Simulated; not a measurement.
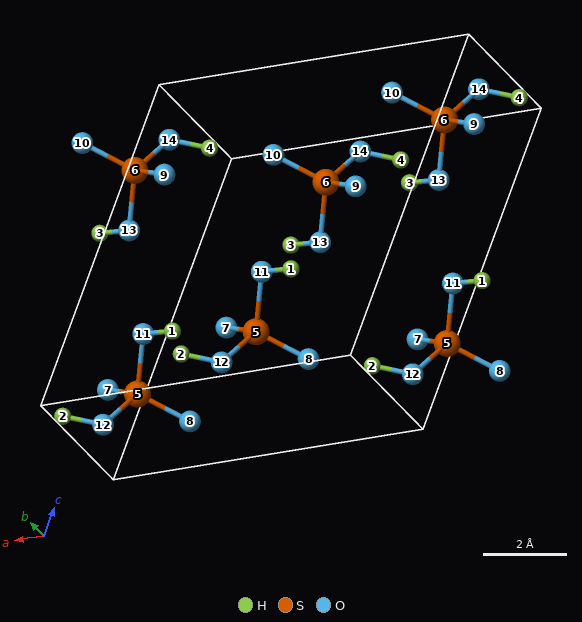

**Figure 1.** The input geometry (ball-and-stick view of the cell 2 times as large as that of the calculation, set on its symmetry axes, seen at an oblique angle; atoms are numbered from 1 in the order of the input). Near neighbours in the crystal (not all of them lie inside the picture): H has 1 O at 1.01 Å; S has 4 O at 1.44 to 1.56 Å; O has 1 S at 1.44 Å; O has 1 H at 1.01 Å and 1 S at 1.56 Å.

# H₂SO₄: field-gradient calculation (part 1 of 2)

H₂SO₄ (C2/c, 14 atoms in the cell), computed with DFT, r2SCAN, plane-wave PAW, default files, scalar-relativistic, frozen cores, no spin polarisation.

It belongs to a series of runs on one base structure; here: functional r2SCAN at the relaxed positions. Figures and captions count atoms from 1; the log counts them from 0 in places.

**What the program printed**
```
Engine: dft, x86_64-unknown-linux-gnu
Pseudopotentials: kind: paw
Pseudopotential: H, paw, valence charge 1, recommended cutoff 500 eV (meta_gga), H.paw
Pseudopotential: S, paw, valence charge 6, recommended cutoff 500 eV (meta_gga), S.paw
Pseudopotential: O, paw, valence charge 6, recommended cutoff 500 eV (meta_gga), O.paw
Functional definition: r2SCAN
  parameter k0 = 0.174
  parameter k1 = 0.065
  parameter a1 = 4.9479
  exchange = r2scan_x(k0 = k0, k1 = k1, a1 = a1)
  correlation = r2scan_c
Crystal: 14 atoms, lattice volume = 156.131 Å³
Basis set: ecut = 500 eV, 3975 PW (Γ), exchange–correlation on 144×144×256 points (64 copies of the dense FFT grid, shifted against one another)
Bands: 46, of which v1, the nominal top of the filled ones, is band 32 counted from 1 (31 counted from 0)
Symmetry: 4 space group operations
Space group: C2/c (ITA 15), of the structure as read, at distance tolerance 5.4e-5 Å
k-points: 34 of 108
Non-local potential: H, projectors of the file, l = 0: 2, l = 1: 1
Non-local potential: S, projectors of the file, l = 0: 2, l = 1: 2, l = 2: 2
Non-local potential: O, projectors of the file, l = 0: 2, l = 1: 2, l = 2: 1
PAW form: soft (Blöchl's): semilocal exchange-correlation on the pseudo side does not see the compensation charge
PAW frozen core: S, as the file was generated: the input asks for it (`frozen_core: stored`)
PAW frozen core: O, as the file was generated: the input asks for it (`frozen_core: stored`)
PAW one-centre angular grid: H, 302 points (default); XC on 160 Gauss nodes
PAW one-centre angular grid: S, 302 points (default); XC on 160 Gauss nodes
PAW one-centre angular grid: O, 302 points (default); XC on 160 Gauss nodes
Initial density: superposition of atomic densities (neutral atoms: chi_scale 0, normalization atom), corrected by the library's trained network
Initial wavefunctions: pseudopotential atomic-orbital guess
Functional: x = r2scan, c = r2scan; τ floored in thin density (d = 2e-4 eV/Å³)
SCF iter   1: F=—  HF=-6419.852545 eV  |F-HF|=—  |Δ(HF+E_count)|=         —  Δρ=8.73e-3  dr2=1.26e-1  dr2_τ=1.21e0  ethr=1.77e-3  ⟨swp⟩=6.1  Hψ=7812  notcnv=0  defer=56
preconditioner: auto → Resta (q_TF=auto, 2.351 Å⁻¹)  ε∞=2.6  [insulator: Δε(μ)=6.925 eV  Ē_g=18.894 eV  σ=0.020 eV  W_gap=1.00  n_scr=32 (ndim 8)  ℏωp=23.8 eV  f_vac=0.191  D(μ)=0.00/eV (n_scr^D=0)  ε∞_Penn≈2.6]
SCF iter   2: F=—  HF=-6419.903950 eV  |F-HF|=—  |Δ(HF+E_count)|=   5.14e-2  Δρ=4.44e-3  dr2=1.12e-2  dr2_τ=4.02e-3  ethr=1.97e-4  ⟨swp⟩=3.0  Hψ=3389  notcnv=0  defer=205
SCF iter   3: F=—  HF=-6419.906214 eV  |F-HF|=—  |Δ(HF+E_count)|=   2.26e-3  Δρ=1.62e-3  dr2=1.79e-3  dr2_τ=2.36e-4  ethr=1.75e-5  ⟨swp⟩=2.6  Hψ=2607  notcnv=0  defer=205
SCF iter   4: F=—  HF=-6419.905938 eV  |F-HF|=—  |Δ(HF+E_count)|=   2.77e-4  Δρ=3.37e-4  dr2=9.26e-5  dr2_τ=1.91e-5  ethr=2.80e-6  ⟨swp⟩=2.9  Hψ=2608  notcnv=0  defer=205
SCF iter   5: F=—  HF=-6419.905855 eV  |F-HF|=—  |Δ(HF+E_count)|=   8.28e-5  Δρ=1.24e-4  dr2=1.59e-5  dr2_τ=2.95e-6  ethr=1.45e-7  ⟨swp⟩=2.1  Hψ=2313  notcnv=0  defer=205
SCF iter   6: F=—  HF=-6419.905856 eV  |F-HF|=—  |Δ(HF+E_count)|=   1.07e-6  Δρ=3.17e-5  dr2=1.05e-6  dr2_τ=1.62e-7  ethr=2.49e-8  ⟨swp⟩=2.0  Hψ=2149  notcnv=0  defer=205
SCF iter   7: F=-6419.905857 eV  HF=-6419.905857 eV  |F-HF|=4.57e-8  |Δ(HF+E_count)|=   1.15e-6  Δρ=8.10e-6  dr2=5.29e-8  dr2_τ=7.53e-9  ethr=1.56e-10  ⟨swp⟩=15.9  Hψ=13502  notcnv=0
SCF 1 converged in 7 iterations: F = -6419.905857 eV  dr2 = 5.29e-8
  greatest PAW one-centre occupation: 0.881 electrons in one spin orbital (limit 2), on the O atom at site 9 (counted from 0), in its partial waves of l = 0
SCF converged after 7 iterations
Free energy (F): -6419.905857 eV
Harris-Foulkes:  -6419.905857 eV  (|F-HF|=4.57e-8)
Internal energy: -6419.905857 eV  (E = F + TS)
E sigma→0 (E₀):  -6419.905857 eV
Fermi energy:    3.131388 eV
--- Per-component energies (eV) ---
  E_band       = -528.869193
  E_kinetic    = 1702.684524
  E_local      = -4610.646897  (includes V_loc(G=0)·N_el)
  E_nonlocal   = 437.895933
  E_hartree    = 1637.006779
  E_xc         = -803.254780
  E_vxc        = -1089.299145  (∫ρ·V_xc dr)
  E_paw        = -2505.589512  (= ΣΔE_a)
  E_vpaw       = -315.198003  (= ΣTr[D̂ρ^β])
  E_aug_tail   = 0.006601  (compensation charges beyond the density's cutoff)
  E_vtau       = 71.666886  (kinetic-family band-sum trace: ∫τ·v_τ [+ j·A + Jᵃ·Aᵃ] dr)
  E_ewald      = -2278.008505
  E_smearing   = -0.000000  (= −TS)
  E_closure    = 0.000000  (closes the sum)
  Σ components = -6419.905857   (vs F -6419.905857, Δ=0.00e0)
--- Forces (eV/Å), atoms counted from 1 ---
  atom   1  H      0.36982591    -0.14069007     0.08906713
  atom   2  H     -0.36982591    -0.14069007    -0.08906713
  atom   3  H     -0.36982591     0.14069007    -0.08906713
  atom   4  H      0.36982591     0.14069007     0.08906713
  atom   5  S     -0.00000000    -0.14662885    -0.00000000
  atom   6  S      0.00000000     0.14662885     0.00000000
  atom   7  O     -0.61241216     0.42316936    -0.36895087
  atom   8  O      0.61241216     0.42316936     0.36895087
  atom   9  O      0.61241216    -0.42316936     0.36895087
  atom  10  O     -0.61241216    -0.42316936    -0.36895087
  atom  11  O     -0.14058592    -0.21405324    -0.51137472
  atom  12  O      0.14058592    -0.21405324     0.51137472
  atom  13  O      0.14058592     0.21405324     0.51137472
  atom  14  O     -0.14058592     0.21405324    -0.51137472
  max |Σ_I F_I| component: 8.33e-17 eV/Å
--- Stress (GPa, compression-positive) ---
       -3.726640       0.000000      -0.844950
        0.000000      -2.848572       0.000000
       -0.844950       0.000000      -2.881017
  P = ⅓ Tr σ = -3.1521 GPa (-31.521 kbar)
--- PAW observables at the nuclei: V_zz in 10²¹ V/m², potentials from the cell's mean, atoms counted from 1 ---
  atom   1  H  V_zz =    +2.643841   η = 0.1586   by run symmetry: allowed   C_q = +0.1827 MHz
            electrostatic potential = -33.361188 V   contact ρ = none
  atom   2  H  V_zz =    +2.643841   η = 0.1586   by run symmetry: allowed   C_q = +0.1827 MHz
            electrostatic potential = -33.361188 V   contact ρ = none
  atom   3  H  V_zz =    +2.643841   η = 0.1586   by run symmetry: allowed   C_q = +0.1827 MHz
            electrostatic potential = -33.361188 V   contact ρ = none
  atom   4  H  V_zz =    +2.643841   η = 0.1586   by run symmetry: allowed   C_q = +0.1827 MHz
            electrostatic potential = -33.361188 V   contact ρ = none
  atom   5  S  V_zz =    -4.989372   η = 0.6632   by run symmetry: allowed   C_q = +8.3726 MHz
            electrostatic potential = -1619.897525 V   contact ρ = none
  atom   6  S  V_zz =    -4.989372   η = 0.6632   by run symmetry: allowed   C_q = +8.3726 MHz
            electrostatic potential = -1619.897525 V   contact ρ = none
  atom   7  O  V_zz =   +14.320195   η = 0.0632   by run symmetry: allowed   C_q = -8.8574 MHz
            electrostatic potential = -616.441896 V   contact ρ = none
  atom   8  O  V_zz =   +14.320195   η = 0.0632   by run symmetry: allowed   C_q = -8.8574 MHz
            electrostatic potential = -616.441896 V   contact ρ = none
  atom   9  O  V_zz =   +14.320195   η = 0.0632   by run symmetry: allowed   C_q = -8.8574 MHz
            electrostatic potential = -616.441896 V   contact ρ = none
  atom  10  O  V_zz =   +14.320195   η = 0.0632   by run symmetry: allowed   C_q = -8.8574 MHz
            electrostatic potential = -616.441896 V   contact ρ = none
  atom  11  O  V_zz =   +15.802735   η = 0.8365   by run symmetry: allowed   C_q = -9.7743 MHz
            electrostatic potential = -615.447813 V   contact ρ = none
  atom  12  O  V_zz =   +15.802735   η = 0.8365   by run symmetry: allowed   C_q = -9.7743 MHz
            electrostatic potential = -615.447813 V   contact ρ = none
  atom  13  O  V_zz =   +15.802735   η = 0.8365   by run symmetry: allowed   C_q = -9.7743 MHz
            electrostatic potential = -615.447813 V   contact ρ = none
  atom  14  O  V_zz =   +15.802735   η = 0.8365   by run symmetry: allowed   C_q = -9.7743 MHz
            electrostatic potential = -615.447813 V   contact ρ = none
--- Band table (eV; the first three rows and the last of 34) ---
  k-point 0: bands = ["-24.0396", "-23.9647", "-20.5778", "-20.4114", "-19.8714", "-19.8581", "-19.6988", "-19.6934", "-11.0656", "-10.7746", "-8.7633", "-8.6354", "-5.9938", "-5.8690", "-5.7876", "-5.6902", "-4.4125", "-4.2858", "-2.9921", "-2.8032", "-2.6592", "-2.6182", "-2.5535", "-2.0730", "-1.8846", "-1.7309", "-1.2233", "-1.0664", "-0.9351", "-0.8126", "-0.5812", "-0.5051", "6.5575", "8.4396", "9.0073", "9.4156", "9.4426", "9.4989", "9.7063", "10.0931", "10.8006", "11.2615", "12.1500", "12.6475", "14.0006", "14.0029"]
  k-point 1: bands = ["-24.0213", "-23.9839", "-20.5368", "-20.4537", "-19.8671", "-19.8605", "-19.6974", "-19.6947", "-10.9956", "-10.8503", "-8.7293", "-8.6655", "-5.9496", "-5.8641", "-5.8069", "-5.7352", "-4.4018", "-4.3459", "-2.7959", "-2.7565", "-2.6938", "-2.6408", "-2.4040", "-2.0481", "-1.9720", "-1.9485", "-1.2127", "-1.1354", "-0.8888", "-0.8256", "-0.5611", "-0.5222", "6.9626", "7.8662", "9.1302", "9.4251", "9.4605", "9.4963", "9.7334", "10.0133", "10.8457", "11.0224", "12.7714", "12.8187", "13.5668", "13.8593"]
  k-point 2: bands = ["-24.0106", "-23.9445", "-20.5655", "-20.4212", "-19.9448", "-19.9059", "-19.7093", "-19.7066", "-10.9020", "-10.6438", "-8.7109", "-8.5779", "-6.0827", "-5.9538", "-5.8437", "-5.7201", "-4.4256", "-4.3225", "-2.9880", "-2.8872", "-2.7191", "-2.6463", "-2.5743", "-2.0992", "-1.9886", "-1.7524", "-1.1139", "-1.0789", "-0.8986", "-0.7980", "-0.5610", "-0.4783", "6.9745", "8.5302", "9.0769", "9.3608", "9.4624", "9.5946", "9.7265", "10.0596", "10.8531", "11.2566", "12.1229", "12.6121", "13.4830", "13.9644"]
  k-point 33: bands = ["-23.8411", "-23.8176", "-20.5499", "-20.4871", "-20.2255", "-20.2146", "-19.8123", "-19.8060", "-9.6594", "-9.4929", "-8.0553", "-7.9809", "-7.2918", "-7.1603", "-5.4077", "-5.3589", "-4.7329", "-4.6646", "-4.0975", "-3.9454", "-2.9435", "-2.9356", "-2.2156", "-2.1076", "-2.0818", "-1.8184", "-1.1514", "-1.1215", "-0.7569", "-0.6617", "-0.4303", "-0.3491", "8.6476", "8.8821", "9.3477", "9.5444", "9.7559", "9.8127", "9.9245", "9.9595", "11.2154", "11.4183", "11.8849", "12.1887", "12.5125", "12.8599"]
--- Löwdin populations: 14 sites ---
  site symbol       q [e]
     0      H      0.5766
     1      H      0.5766
     2      H      0.5766
     3      H      0.5766
     4      S      3.4483
     5      S      3.4483
     6      O      6.7392
     7      O      6.7392
     8      O      6.7392
     9      O      6.7392
    10      O      6.6472
    11      O      6.6472
    12      O      6.6472
    13      O      6.6472
  spilling = 0.019553 (of n_electrons = 64.000000)
```

**File rho_z.tsv**
```
# z_ang	rho[e/angstrom^3]
# format = dft-planar-average/11
# lattice	4.065500000	-2.383650000	0.000000000
# lattice	4.065500000	2.383650000	0.000000000
# lattice	-3.105360000	0.000000000	8.055680000
# sites	14
# site	1	1.848649382	-0.723199464	2.911559088
# site	1	4.729670618	-0.723199464	1.116280912
# site	1	3.176990618	0.723199464	5.144120912
# site	1	0.295969382	0.723199464	6.939399088
# site	16	3.289160000	-2.030122034	2.013920000
# site	16	1.736480000	2.030122034	6.041760000
# site	8	0.301895996	-0.395245951	2.613258436
# site	8	6.276424004	-0.395245951	1.414581564
# site	8	4.723744004	0.395245951	5.442421564
# site	8	-1.250784004	0.395245951	6.641098436
# site	8	2.761807250	-1.086572179	3.138247689
# site	8	3.816512750	-1.086572179	0.889592311
# site	8	2.263832750	1.086572179	4.917432311
# site	8	1.209127250	1.086572179	7.166087689
0.000000	6.836267e-2
0.134898	7.750248e-2
0.269797	1.065716e-1
0.404695	1.613661e-1
0.539593	2.436889e-1
0.674492	3.422968e-1
0.809390	4.389204e-1
0.944289	5.229842e-1
1.079187	5.913961e-1
1.214085	6.349340e-1
1.348984	6.445120e-1
1.483882	6.241737e-1
1.618780	5.828029e-1
1.753679	5.227785e-1
1.888577	4.520730e-1
2.023475	3.932653e-1
2.158374	3.703101e-1
2.293272	3.932653e-1
2.428171	4.520730e-1
2.563069	5.227785e-1
2.697967	5.828029e-1
2.832866	6.241737e-1
2.967764	6.445120e-1
3.102662	6.349340e-1
3.237561	5.913961e-1
3.372459	5.229842e-1
3.507357	4.389204e-1
3.642256	3.422968e-1
3.777154	2.436889e-1
3.912053	1.613661e-1
4.046951	1.065716e-1
4.181849	7.750248e-2
4.316748	6.836267e-2
4.451646	7.750248e-2
4.586544	1.065716e-1
4.721443	1.613661e-1
4.856341	2.436889e-1
4.991239	3.422968e-1
5.126138	4.389204e-1
5.261036	5.229842e-1
5.395935	5.913961e-1
5.530833	6.349340e-1
5.665731	6.445120e-1
5.800630	6.241737e-1
5.935528	5.828029e-1
6.070426	5.227785e-1
6.205325	4.520730e-1
6.340223	3.932653e-1
6.475121	3.703101e-1
6.610020	3.932653e-1
6.744918	4.520730e-1
6.879817	5.227785e-1
7.014715	5.828029e-1
7.149613	6.241737e-1
7.284512	6.445120e-1
7.419410	6.349340e-1
7.554308	5.913961e-1
7.689207	5.229842e-1
7.824105	4.389204e-1
7.959003	3.422968e-1
8.093902	2.436889e-1
8.228800	1.613661e-1
8.363699	1.065716e-1
8.498597	7.750248e-2
```

Run time: the run behind this (14 atoms in its input) needed 39 s of wall time on one thread of Intel Xeon Platinum 8259CL (Skylake/Cascade Lake), with a peak memory of 0.9 GiB. Command: `dft run input.yaml --threads 1 --pin off --max-ram 3072MiB --backend cpu --events-out ev --progress --plain --runs-dir out`. The host was shared, so the time is rough. The program was a development build.
